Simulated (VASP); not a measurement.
# Electronic density of states of TaN

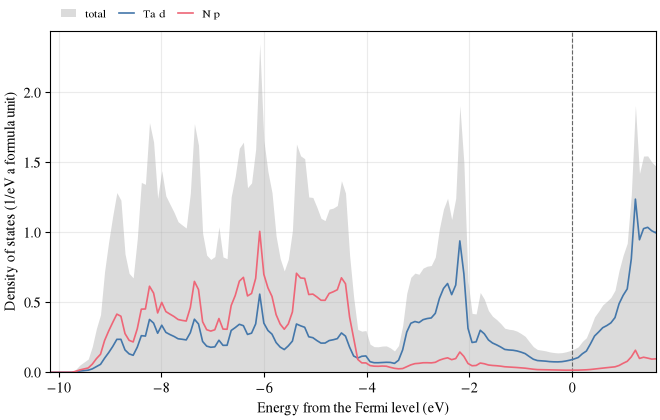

TaN, hexagonal, space group P6̄2m (No. 189); a = 5.212 Å and c = 2.911 Å. An r²SCAN calculation by VASP (a plane-wave cutoff of 520 eV and 10 × 10 × 16 k-points). The cell was relaxed with r²SCAN. Zero is the Fermi level.

At the Fermi level there are 0.16 states per eV and formula unit; within 0.3 eV of it the states are mostly Ta d (about 55 %). From about −9.7 eV up to zero the filled states follow one another without a break and hold 8 electrons a formula unit. The uppermost eV alone is mostly Ta d (about 55 %). The run's other 8 electrons a formula unit lie deeper. The curves by orbital and the shares of the total count only what lies inside spheres round the atoms; the rest lies between them. The run leaves out spin–orbit coupling, which for Ta splits and shifts bands noticeably.

Run time: 10 min on 2 MPI ranks of AMD EPYC 9R14 (Zen 4), shared host (VASP, SCF and DOS, r2SCAN, TaN, 6 atoms, k-mesh 10×10×16, cutoff 520 eV).
